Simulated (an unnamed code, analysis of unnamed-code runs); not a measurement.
# LiBr (Fm-3m): V_Br, q = 0, part 2 of 2

How does the lattice of LiBr (Fm-3m) respond to V_Br at charge 0, and which states lie at the filling edge? The model is a cell of 54 host atoms with 1 Br taken out.

unnamed code; plane-wave PAW DFT, PBE; relaxation and single points of a defect supercell.

So far: Set-up; Relaxing the atoms, PBE.

## 3. Levels and charges at this geometry

Level of this step: plane-wave PAW DFT, PBE; single point of a neutral defect supercell on the structure relaxed with PBE (unnamed code).

The relaxed structure is kept and the sampling changed to a 2×2×2 shifted mesh. This run also reports how far each state near the gap is spread, and the spin density at the nuclei.

The sampling is now a 2×2×2 shifted mesh.

q0_M1.point/input.yaml reads:

```yaml
crystal:
  checkpoint: "../q0_M1.relax_smeared.run"
  host: checkpoint
basis:
  ecutwfc: 420
  xc_grid: 2
hamiltonian:
  xc: pbe
kpoints:
  mp_grid: { grid: [2, 2, 2], shift: [0.5, 0.5, 0.5] }
magnetization:
  spin_polarized: true
  initial_magnetization: 1
  spin_locking: { lock_magnetization: hard }
scf:
  occupations: { method: fermi_dirac, width: 0.01 }
  max_iter: 60
output:
  forces: true
  eigenvalues: true
  charged_corrections:
    epsilon: 3.56
    static_epsilon: 12.63
    defect_position: [0.5, 0.5, 0.5]
  eigenstates: { localisation: true }
  populations: true
  efg: {}
  band_densities: [{ bands: [v1, v1] }, { bands: [c1, c1] }]
  write_density: true
  write_potential: true
  volumetric_format: npy
checkpoint:
  read: "../q0_M1.relax_smeared.run"
  write: "../q0_M1.point.run"
  compress: false
  write_wavefunctions: false
  write_every: 100000
```

Run with:

```bash
dft run input.yaml --threads 4 --pin off --max-ram 7536MiB --backend cpu --events-out ev --progress --plain --runs-dir out
```

Numbers of over 12 decimals in the logs are rounded to 6 here.

What it wrote:

```text
[...]
crystal.checkpoint: the structure is that of <dir>, a `relax` run, at its step 3: its result, under pbe at a charge of 0 e; 53 atoms read, 0 with a starting moment; crystal.structure_sha256 for this input is
[...]
Crystal: 53 atoms, lattice volume = 1128.480 Å³
Basis set: ecut = 420 eV, 22123 PW (Γ), exchange–correlation on 160×160×160 points (8 copies of the dense FFT grid, shifted against one another)
Bands: 185, of which v1, the nominal top of the filled ones, is band 132 counted from 1 (131 counted from 0)
Symmetry: 1 space group operations
[...]
k-points: 4 of 8 (time reversal used)
[...]
Stability of the state it starts from, as read at its close in the collinear treatment: not read negative (Ritz values of 1 − χ₀K, real part plus size of imaginary part, from 1.0 to 1.1, by its mixing steps under no symmetry); [...]
Starting moments: Σ|m| = 1 μB on 53 of 53 sites; this step starts from the density that it was given
[...]
SCF iter   1: F=—  HF=-77968.764233 eV  |F-HF|=—  |Δ(HF+E_count)|=         —  Δρ=7.27e-4 (↑7.27e-4 ↓6.95e-4)  dr2=4.50e-2  dr2_m=3.13e-4  M=1.000 μB ∫|m|=1.018 μB  β_m=0.30  ethr=1.24e-5  ⟨swp⟩=13.2  Hψ=15317  notcnv=0  defer=86
eigensolver tolerance schedule calibrated: the retry pair's looser diagonalisation under-reported the residual by θ = 0.27 (0.11/decade); [...]
[...]
SCF iter   2: F=—  HF=-77968.758146 eV  |F-HF|=—  |Δ(HF+E_count)|=   6.09e-3  Δρ=4.89e-4 (↑4.89e-4 ↓4.56e-4)  dr2=2.10e-2  dr2_m=1.64e-4  M=1.000 μB ∫|m|=1.016 μB  β_m=0.60  ethr=1.24e-5  ⟨swp⟩=2.0  Hψ=1729  notcnv=0  defer=211
[...]
SCF iter   6: F=-77968.753955 eV  HF=-77968.753955 eV  |F-HF|=4.66e-9  |Δ(HF+E_count)|=   3.01e-7  Δρ=7.03e-7 (↑7.03e-7 ↓6.73e-7)  dr2=3.52e-8  dr2_m=6.72e-11  M=1.000 μB ∫|m|=1.015 μB  ethr=2.89e-11  ⟨swp⟩=27.0  Hψ=14667  notcnv=0
SCF 1 converged in 6 iterations: F = -77968.753955 eV  dr2 = 3.52e-8
[...]
SCF converged after 6 iterations
[...]
Magnetization: 1.0000 μB (132.0000 up, 131.0000 down)
Absolute magnetization: 1.0145 μB (∫|ρ↑−ρ↓|, with the PAW one-centre terms)
[...]
Per-site moments (μB) at R_I (Å): [(5.9469647889172646e-5, 1.133507), (0.000437928, 1.134386), (0.00137958, 1.133209), [... 50 left out ...]
Free energy (F): -77968.753955 eV
[...]
Internal energy: -77968.753955 eV  (E = F + TS)
E sigma→0 (E₀):  -77968.753955 eV
Fermi energy:    5.897098 (↑ 6.320356, ↓ 3.986732) eV
[...]
--- Forces (eV/Å), atoms counted from 1 ---
  atom   1  Li     0.00080594     0.00440261     0.00315161
  atom   2  Br    -0.00048212    -0.00115580     0.00246741
  [... 23 atoms left out ...]
  atom  26  Br    -0.01837252    -0.02061329     0.00275574
  [... 1 atom left out ...]
  atom  28  Li    -0.00261486     0.00198905     0.05540617
  [... 3 atoms left out ...]
  atom  32  Li    -0.00312511     0.05727437    -0.00184287
  [... 1 atom left out ...]
  atom  34  Li    -0.05611631     0.00235657     0.00397028
  [... 4 atoms left out ...]
  atom  39  Br    -0.01442497     0.01758363     0.00273822
  [... 3 atoms left out ...]
  atom  43  Br    -0.01391579     0.00248889     0.01969319
  atom  44  Li     0.05799186     0.00168087     0.00261785
  atom  45  Br     0.00177621     0.01557302     0.01962594
  atom  46  Li    -0.00331227    -0.05531652     0.00167517
  [... 3 atoms left out ...]
  atom  50  Li     0.00065612    -0.00065162    -0.05350011
  [... 3 atoms left out ...]
  max |Σ_I F_I| component: 2.85e-6 eV/Å
--- PAW observables at the nuclei: V_zz in 10²¹ V/m², potentials from the cell's mean, atoms counted from 1 ---
  [... 50 lines on atoms farther from the defect left out ...]
  atom  26  Br V_zz =    +1.030186   η = 0.0836   by run symmetry: allowed
            electrostatic potential = -4905.039477 V   contact ρ = 293236.946774 e/Å³   contact ρ_s (e/Å³): all electrons +0.481587, valence +0.470613
  [... 2 lines on atoms farther from the defect left out ...]
  atom  28  Li V_zz =    +0.009913   η = 0.0775   by run symmetry: allowed
[...]
atom  32  Li V_zz =    +0.010566   η = 0.0652   by run symmetry: allowed
[...]
atom  34  Li V_zz =    +0.009730   η = 0.1501   by run symmetry: allowed
[...]
atom  39  Br V_zz =    +1.059517   η = 0.0986   by run symmetry: allowed
[...]
atom  43  Br V_zz =    +1.066220   η = 0.0690   by run symmetry: allowed
[...]
atom  44  Li V_zz =    +0.011356   η = 0.0643   by run symmetry: allowed
[...]
atom  45  Br V_zz =    +1.112799   η = 0.0150   by run symmetry: allowed
[...]
atom  46  Li V_zz =    +0.011107   η = 0.0646   by run symmetry: allowed
[...]
atom  50  Li V_zz =    +0.012043   η = 0.0379   by run symmetry: allowed
[...]
--- Band table (eV; the first three rows and the last of 8) ---
[...]
[... further k-points left out ...]
--- Löwdin populations: 53 sites ---
  site symbol       q [e]    m [muB]
     0     Li      2.3786     0.0014
     1     Br      7.5574     0.0004
  [... 23 atoms left out ...]
    25     Br      7.5593     0.0115
  [... 1 atom left out ...]
    27     Li      2.4261     0.0899
  [... 3 atoms left out ...]
    31     Li      2.4253     0.0885
  [... 1 atom left out ...]
    33     Li      2.4260     0.0897
  [... 4 atoms left out ...]
    38     Br      7.5595     0.0117
  [... 3 atoms left out ...]
    42     Br      7.5595     0.0116
    43     Li      2.4248     0.0877
    44     Br      7.5593     0.0116
    45     Li      2.4262     0.0900
  [... 3 atoms left out ...]
    49     Li      2.4258     0.0895
  [... 3 atoms left out ...]
  spilling = 0.007498 (of n_electrons = 263.000000)
--- Band densities, each state counted as filled ---
  window                                       electrons  max residual (eV)  cut levels
  bands: [v1, v1]                    1.000000 + 1.000000             1.1e-4           0
  bands: [c1, c1]                    1.000000 + 1.000000             4.4e-4           0
```

Elapsed: 52 s, on 4 threads of Intel Xeon 6975P-C (Granite Rapids), shared host; peak memory 4.3 GiB; 3.3 min of CPU time.

Under PBE at a 2×2×2 shifted mesh the largest force component on this structure is 0.06 eV/Å.

States next to the filling edge at the first k-point, on the run's own zero (eigenstates.tsv). The participation number counts the atoms that a state is spread over, of 53; bands count from 0.

```csv
spin,band,energy (eV),occupation,participation,largest share on,share
down,125,1.554,1.00,20.0,Br35,0.09
down,126,1.592,1.00,27.0,Br31,0.05
down,127,1.619,1.00,25.6,Br33,0.06
down,128,1.620,1.00,25.4,Br6,0.06
down,129,1.724,1.00,27.4,Br18,0.05
down,130,1.724,1.00,27.4,Br49,0.05
down,131,6.235,0.00,14.8,Li28,0.10
down,132,7.154,0.00,48.1,Li1,0.04
down,133,7.539,0.00,47.8,Li15,0.03
down,134,7.685,0.00,45.4,Br2,0.03
down,135,7.872,0.00,47.5,Li3,0.04
up,126,1.588,1.00,27.1,Br31,0.05
up,127,1.616,1.00,25.6,Br33,0.05
up,128,1.616,1.00,25.5,Br6,0.06
up,129,1.721,1.00,27.2,Br18,0.05
up,130,1.721,1.00,27.2,Br49,0.05
up,131,5.359,1.00,10.8,Li46,0.12
up,132,7.082,0.00,49.8,Li1,0.03
up,133,7.512,0.00,44.6,Li15,0.03
up,134,7.592,0.00,41.5,Li28,0.04
up,135,7.842,0.00,43.1,Li34,0.04
up,136,7.843,0.00,43.1,Li50,0.04
```

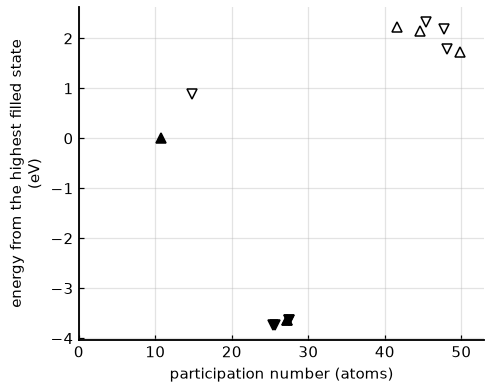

States next to the filling edge at the first k-point: energy against spread. Filled marks are occupied, open marks empty; triangles up and down are the spins.

Under PBE at the first k-point of a 2×2×2 shifted mesh, the highest filled state is spin up, spread over 11 of 53 atoms, and the lowest empty one, 0.88 eV above it, is spin down, spread over 15 of 53 atoms.

Löwdin populations of the atoms near the centre, and their excess over far atoms of the same element, which can also hold differences between inequivalent host sites (the log counts sites from 0):

```csv
atom,distance from the centre (Å),electrons,excess
Li46,2.75,2.426,0.049
Li50,2.75,2.426,0.049
Li28,2.76,2.426,0.049
Li34,2.76,2.426,0.049
Li44,2.77,2.425,0.048
Li32,2.77,2.425,0.048
Br45,3.86,7.559,0.000
Br39,3.86,7.559,0.000
```

The atoms' spheres hold 0.24 of the 1 μB, none over 0.03 μB.

Contact couplings A = (2/3) μ0 ge μB gN μN ρs / (2S h), for each element's most abundant magnetic isotope:

```csv
atom,isotope,distance from the centre (Å),contact spin density (e/Å³),A (MHz)
Br29,79Br,3.87,0.486,81.0
Br45,79Br,3.86,0.486,80.9
Br33,79Br,3.87,0.483,80.4
Br22,79Br,3.87,0.482,80.3
Br26,79Br,3.87,0.482,80.2
Br10,79Br,3.88,0.481,80.2
Br12,79Br,3.88,0.465,77.5
Br16,79Br,3.88,0.465,77.4
Br24,79Br,3.87,0.462,76.9
Br39,79Br,3.86,0.461,76.8
```

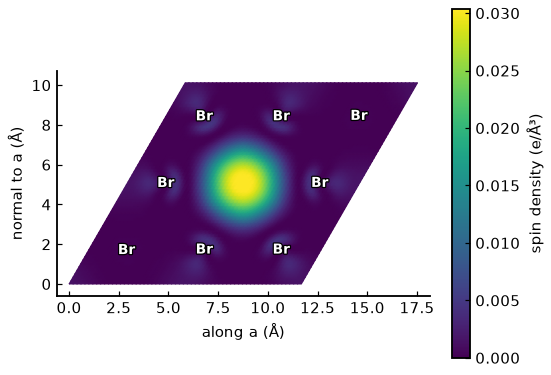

Spin density in the ac plane at fractional y = 0.500, through the centre, with atoms of Br within 0.45 Å of it.

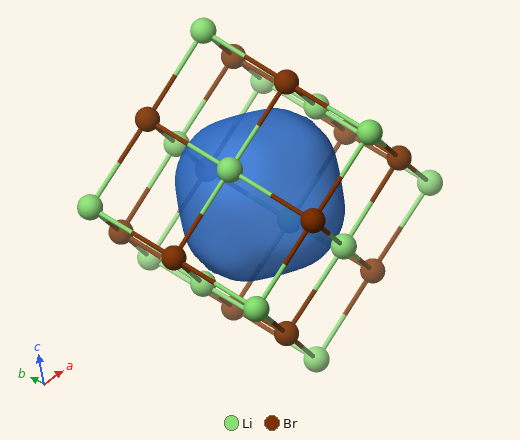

Surface of spin density = 0.0057 e/Å³, which holds about 70 % of the integral of its size. Atoms within 5.5 Å of the centre are drawn.

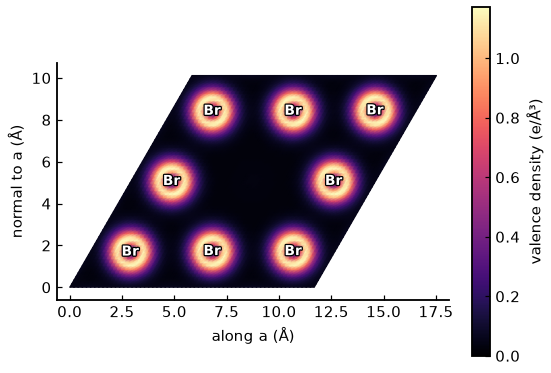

Valence density in the ac plane at fractional y = 0.500, through the centre, with atoms of Br within 0.45 Å of it. It is the smooth field of the valence electrons, not physical close to the nuclei.

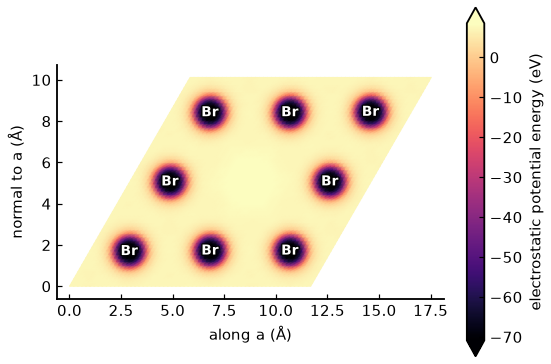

Electrostatic potential energy in the ac plane at fractional y = 0.500, through the centre, with atoms of Br within 0.45 Å of it. With pseudopotentials it is smooth inside the atoms' cores, unlike the true potential.

## 4. Results

```json
{
 "charge": "0",
 "total moment": "1.00 μB, locked in the input",
 "energy gained in the first finished relaxation of this state as set up": "0.12 eV, from the randomly displaced start",
 "largest displacement from the ideal sites": "0.03 Å",
 "atoms nearest to the centre": "Li 2.75, Li 2.75, Li 2.76, Li 2.76, Li 2.77, Li 2.77 Å",
 "highest filled state at the first k-point": "spin up, spread over 11 of 53 atoms",
 "lowest empty state at the first k-point": "0.88 eV above it, spin down, spread over 15 of 53 atoms",
 "largest contact hyperfine coupling": "81 MHz (79Br, Br29)"
}
```

At charge 0 the cell relaxes by 0.12 eV from its start (a figure that depends in part on that start) in its first finished relaxation; after the last one (PBE) atoms stand up to 0.03 Å from the ideal sites; at the first k-point the highest filled state is spread over 11 of 53 atoms and the lowest empty one lies 0.88 eV above it. place-levels (PBE) holds charge 0 at 1 μB. The energy fell by 0.119 eV from the randomly displaced start; against the sites as typed, Br16 ends farthest off, by 0.03 Å, once the mean shift is taken out. Limits: PBE makes the gap too small and tends to spread out bound carriers.

[Logs are printed without paths, hosts, clocks, repeated set-up lines and the standing remarks that a program may print on its own settings, such as how far it seeks lower states.]

[Hosts, paths, dates, database ids (printed as entryN), source tags and the programs' standing remarks are cut or masked in the printed files.]

[A defect's name tells the site on which it was built; relaxed atoms can leave that site.]

[For some hosts the program warned that the k-mesh of the response run may be too coarse for force constants and the static dielectric constant; such warnings are not shown here.]
